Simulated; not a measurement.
# Charge state 0 of P_Bi in BiPO4 (P2_1/m), part 2 of 2

How does the lattice of BiPO4 (P2_1/m) respond to P_Bi at charge 0, and which states lie at the filling edge? The model is a cell of 72 host atoms with 1 Bi taken out and 1 P put in.

Plane-wave PAW DFT, PBEsol; relaxation and single points of a defect supercell.

So far. Step 2 (Relaxing the atoms, PBEsol): Among the atoms that came to bonding distance: O57–P6 1.78 Å (from 2.39); O60–P6 1.77 Å (from 2.39); O71–P6 1.67 Å (from 2.42).

## (3) Levels and charges at this geometry

Level of this step: plane-wave PAW DFT, PBEsol; single point of a neutral defect supercell on the structure relaxed with PBEsol.

The relaxed structure is kept and the sampling changed to a 2×2×2 shifted mesh. This run also reports how far each state near the gap is spread.

The sampling is now a 2×2×2 shifted mesh.

q0.point/input.yaml reads:

```yaml
crystal:
  checkpoint: "../q0.relax.run"
  host: checkpoint
basis:
  ecutwfc: 420
  xc_grid: 2
hamiltonian:
  xc: pbesol
kpoints:
  mp_grid: { grid: [2, 2, 2], shift: [0.5, 0.5, 0.5] }
scf:
  occupations: { method: fermi_dirac, width: 0.01 }
  max_iter: 80
output:
  forces: true
  eigenvalues: true
  charged_corrections:
    epsilon: [4.41, 4.08, 4.45]
    static_epsilon: [[43.13, 0.0, -29.93], [0.0, 29.24, 0.0], [-29.93, 0.0, 48.65]]
    defect_position: [0.704618, 0.545382, 0.433213]
  eigenstates: { localisation: true }
  populations: true
  band_densities: [{ bands: [v1, v1] }, { bands: [c1, c1] }]
  write_density: true
  write_potential: true
  volumetric_format: npy
  elf: true
checkpoint:
  read: "../q0.relax.run"
  write: "../q0.point.run"
  compress: false
  write_wavefunctions: false
  write_every: 100000
```

Run with:

```console
$ dft run input.yaml --threads 4 --pin off --max-ram 7536MiB --backend cpu --events-out ev --progress --plain --runs-dir out
```

Numbers of over 12 decimals in the logs are rounded to 6 here.

The program printed:

```text
[...]
crystal.checkpoint: the structure is that of <dir>, a `relax` run, at its step 12: its result, under pbesol at a charge of 0 e; 72 atoms read, 0 with a starting moment; crystal.structure_sha256 for this input is
[...]
Crystal: 72 atoms, lattice volume = 960.266 Å³
Basis set: ecut = 420 eV, 18785 PW (Γ), exchange–correlation on 160×120×128 points (8 copies of the dense FFT grid, shifted against one another)
Bands: 331, of which v1, the nominal top of the filled ones, is band 259 counted from 1 (258 counted from 0)
Symmetry: 1 space group operations
[...]
k-points: 4 of 8 (time reversal used)
[...]
Stability of the state it starts from, as read at its close in the unpolarized treatment: not read negative (Ritz values of 1 − χ₀K, real part plus size of imaginary part, from 1.0 to 1.2, by its mixing steps under no symmetry)
[...]
iter 1 solved again at ethr=3.02e-7 eV; its pass at ethr=3.10e-3 eV (dr2=1.57e-3 eV) is discarded
[...]
SCF iter   5: F=-171222.617568 eV  HF=-171222.617568 eV  |F-HF|=5.50e-9  |Δ(HF+E_count)|=   1.13e-8  Δρ=2.80e-6  dr2=5.50e-8  ethr=1.93e-11  ⟨swp⟩=15.5  Hψ=10411  notcnv=0
SCF 1 converged in 5 iterations: F = -171222.617568 eV  dr2 = 5.50e-8
[...]
SCF converged after 5 iterations
Free energy (F): -171222.617568 eV
[...]
Internal energy: -171222.617568 eV  (E = F + TS)
E sigma→0 (E₀):  -171222.617568 eV
Fermi energy:    8.411779 eV
[...]
--- Forces (eV/Å), atoms counted from 1 ---
  atom   1  Bi    -0.00291203    -0.00286649    -0.00700060
  atom   2  Bi     0.00242505    -0.00227895    -0.00783031
  [... 3 atoms left out ...]
  atom   6  P     -0.00785319     0.01107965    -0.00546289
  [... 8 atoms left out ...]
  atom  15  O     -0.00645411    -0.00039559     0.00028331
  [... 1 atom left out ...]
  atom  17  O     -0.00141934    -0.00111864    -0.00621768
  atom  18  O      0.00287194     0.00100167    -0.00459624
  [... 7 atoms left out ...]
  atom  26  O     -0.00058530     0.00785631    -0.00043892
  [... 8 atoms left out ...]
  atom  35  O     -0.00492629    -0.00159351     0.00396167
  [... 12 atoms left out ...]
  atom  48  P     -0.00877128    -0.00063621     0.00823973
  [... 8 atoms left out ...]
  atom  57  O     -0.00159739    -0.01393210     0.00745750
  [... 2 atoms left out ...]
  atom  60  O      0.01666301     0.00611109    -0.00316736
  [... 10 atoms left out ...]
  atom  71  O     -0.00468132    -0.00696353     0.00429341
  [... 1 atom left out ...]
  max |Σ_I F_I| component: 3.00e-5 eV/Å
--- Band table (eV) ---
[...]
[... further k-points left out ...]
--- Löwdin populations: 72 sites ---
  site symbol       q [e]
     0     Bi     13.4239
     1     Bi     13.4194
  [... 3 atoms left out ...]
     5      P      3.6845
  [... 8 atoms left out ...]
    14      O      6.7914
  [... 1 atom left out ...]
    16      O      6.7944
    17      O      6.7964
  [... 7 atoms left out ...]
    25      O      6.7893
  [... 8 atoms left out ...]
    34      O      6.7612
  [... 12 atoms left out ...]
    47      P      2.8876
  [... 8 atoms left out ...]
    56      O      6.6911
  [... 2 atoms left out ...]
    59      O      6.6888
  [... 10 atoms left out ...]
    70      O      6.7032
  [... 1 atom left out ...]
  spilling = 0.011817 (of n_electrons = 518.000000)
--- Band densities, each state counted as filled ---
  window                                       electrons  max residual (eV)  cut levels
  bands: [v1, v1]                               2.000000             3.0e-9           0
  bands: [c1, c1]                               2.000000             3.4e-4           0
```

Elapsed: 1.8 min, on 4 threads of Arm Neoverse V1, shared host; peak memory 5.2 GiB.

Under PBEsol at a 2×2×2 shifted mesh the largest force component on this structure is 0.02 eV/Å.

From eigenstates.tsv, first k-point; energies on the run's zero. The participation number counts the atoms that a state is spread over, of 72; bands count from 0.

| spin | band | energy (eV) | occupation | participation | largest share on | share |
| --- | --- | --- | --- | --- | --- | --- |
| both | 253 | 5.995 | 2.00 | 34.0 | O17 | 0.07 |
| both | 254 | 6.027 | 2.00 | 38.0 | O17 | 0.07 |
| both | 255 | 6.072 | 2.00 | 37.8 | O15 | 0.05 |
| both | 256 | 6.107 | 2.00 | 35.1 | O15 | 0.09 |
| both | 257 | 6.176 | 2.00 | 40.0 | O17 | 0.07 |
| both | 258 | 6.318 | 2.00 | 40.9 | O17 | 0.07 |
| both | 259 | 10.547 | 0.00 | 31.8 | Bi4 | 0.09 |
| both | 260 | 10.773 | 0.00 | 30.4 | Bi41 | 0.12 |
| both | 261 | 10.871 | 0.00 | 33.6 | Bi1 | 0.08 |
| both | 262 | 10.910 | 0.00 | 36.5 | P6 | 0.07 |
| both | 263 | 10.971 | 0.00 | 35.9 | Bi37 | 0.07 |

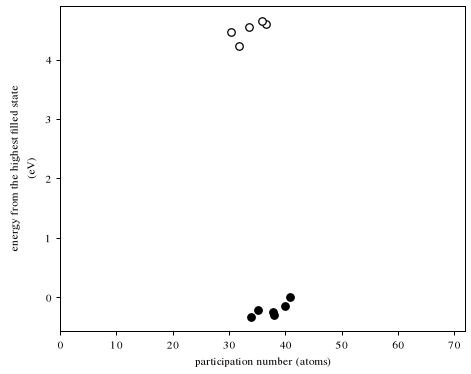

States next to the filling edge at the first k-point: energy against spread. Filled marks are occupied, open marks empty.

Under PBEsol at the first k-point of a 2×2×2 shifted mesh, the highest filled state is spread over 41 of 72 atoms, and the lowest empty one, 4.23 eV above it, is spread over 32 of 72 atoms.

Valence electrons by atom (Löwdin), nearest atoms first, with the excess over far atoms of the same element, which can also hold differences between inequivalent host sites (the log counts sites from 0):

| atom | distance from the centre (Å) | electrons | excess |
| --- | --- | --- | --- |
| P6 | 0.64 | 3.685 | 0.793 |
| O71 | 2.09 | 6.703 | -0.095 |
| O57 | 2.22 | 6.691 | -0.108 |
| O60 | 2.24 | 6.689 | -0.110 |
| O15 | 2.45 | 6.791 | -0.007 |
| O26 | 2.46 | 6.789 | -0.009 |
| O18 | 2.67 | 6.796 | -0.002 |
| O17 | 2.76 | 6.794 | -0.004 |

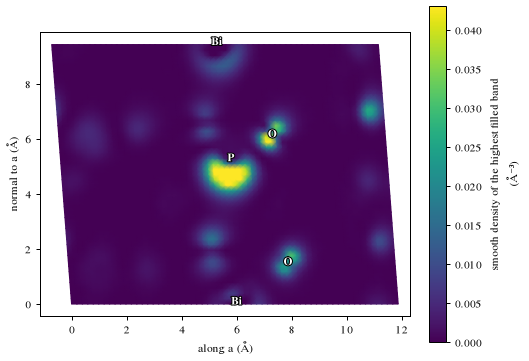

Smooth density of the highest filled band in the ac plane at fractional y = 0.545, through the centre, with atoms of P and O and Bi within 0.45 Å of it.

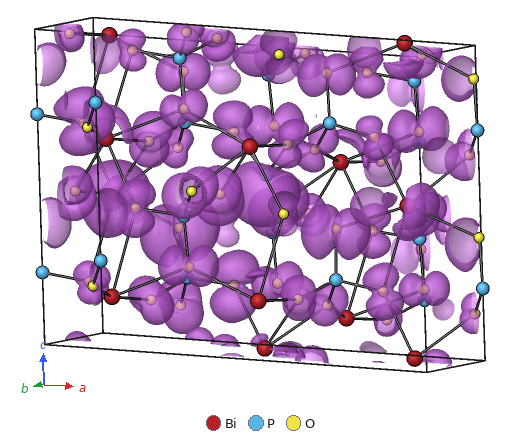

Surface of smooth density of the highest filled band = 0.005 Å⁻³, which holds about 70 % of the integral of its size. Bonds to atoms that aren't drawn are left out.

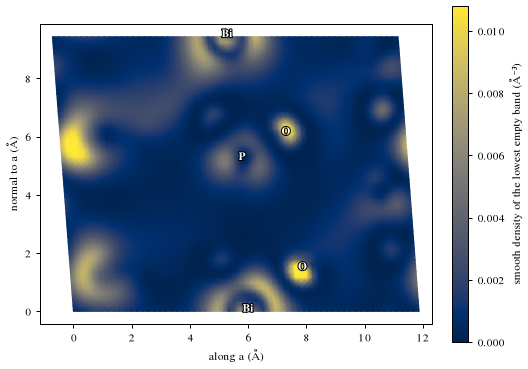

Smooth density of the lowest empty band in the ac plane at fractional y = 0.545, through the centre, with atoms of P and O and Bi within 0.45 Å of it.

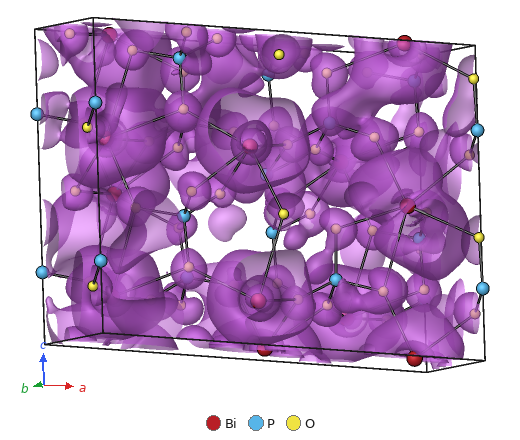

Surface of smooth density of the lowest empty band = 0.0024 Å⁻³, which holds about 70 % of the integral of its size. Bonds to atoms that aren't drawn are left out.

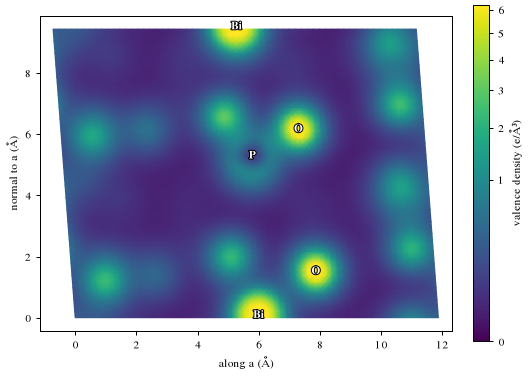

Valence density in the ac plane at fractional y = 0.545, through the centre, with atoms of P and O and Bi within 0.45 Å of it. It is the smooth field of the valence electrons, not physical close to the nuclei. The colour scale is stretched toward low values.

## (4) What came out

| Property | Result |
| --- | --- |
| charge | 0 |
| total moment | none, the run has no spin polarisation |
| energy gained in the first finished relaxation of this state as set up | 4.59 eV, from the randomly displaced start |
| largest displacement from the ideal sites | 0.64 Å |
| neighbours of P6 | O 1.67, O 1.77, O 1.78, P 2.52, O 2.55, O 2.63 Å |
| move of P6 off its site | 0.64 Å |
| highest filled state at the first k-point | spread over 41 of 72 atoms |
| lowest empty state at the first k-point | 4.23 eV above it, spread over 32 of 72 atoms |

**Reading.** At charge 0 the cell relaxes by 4.59 eV from its start (a figure that depends in part on that start) in its first finished relaxation; after the last one (PBEsol) atoms stand up to 0.64 Å from the ideal sites; at the first k-point the highest filled state is spread over 41 of 72 atoms and the lowest empty one lies 4.23 eV above it. The energy fell by 4.595 eV from the randomly displaced start; against the sites as typed, P6 ends farthest off, by 0.64 Å, once the mean shift is taken out. P6 ends 0.64 Å from where it was put, so the defect's name tells the start alone. Atoms in the farther half of the cell moved by 0.11 Å (median): the host may distort by itself, the coarse k-points may move its atoms, or the cell is too small for the defect's strain, so these moves and energies may not be those of an isolated defect. What this leaves open: the images are only 8.6 Å apart; PBEsol makes the gap too small and tends to spread out bound carriers; spin–orbit coupling, which can matter with heavy atoms, is left out.

[Logs are printed without paths, hosts, clocks, repeated set-up lines and the standing remarks that a program may print on its own settings, such as how far it seeks lower states.]

[Hosts, paths, dates, database ids (printed as entryN), source tags and the programs' standing remarks are cut or masked in the printed files.]

[A defect's name tells the site on which it was built; relaxed atoms can leave that site.]

[For some hosts the program warned that the k-mesh of the response run may be too coarse for force constants and the static dielectric constant; such warnings are not shown here.]
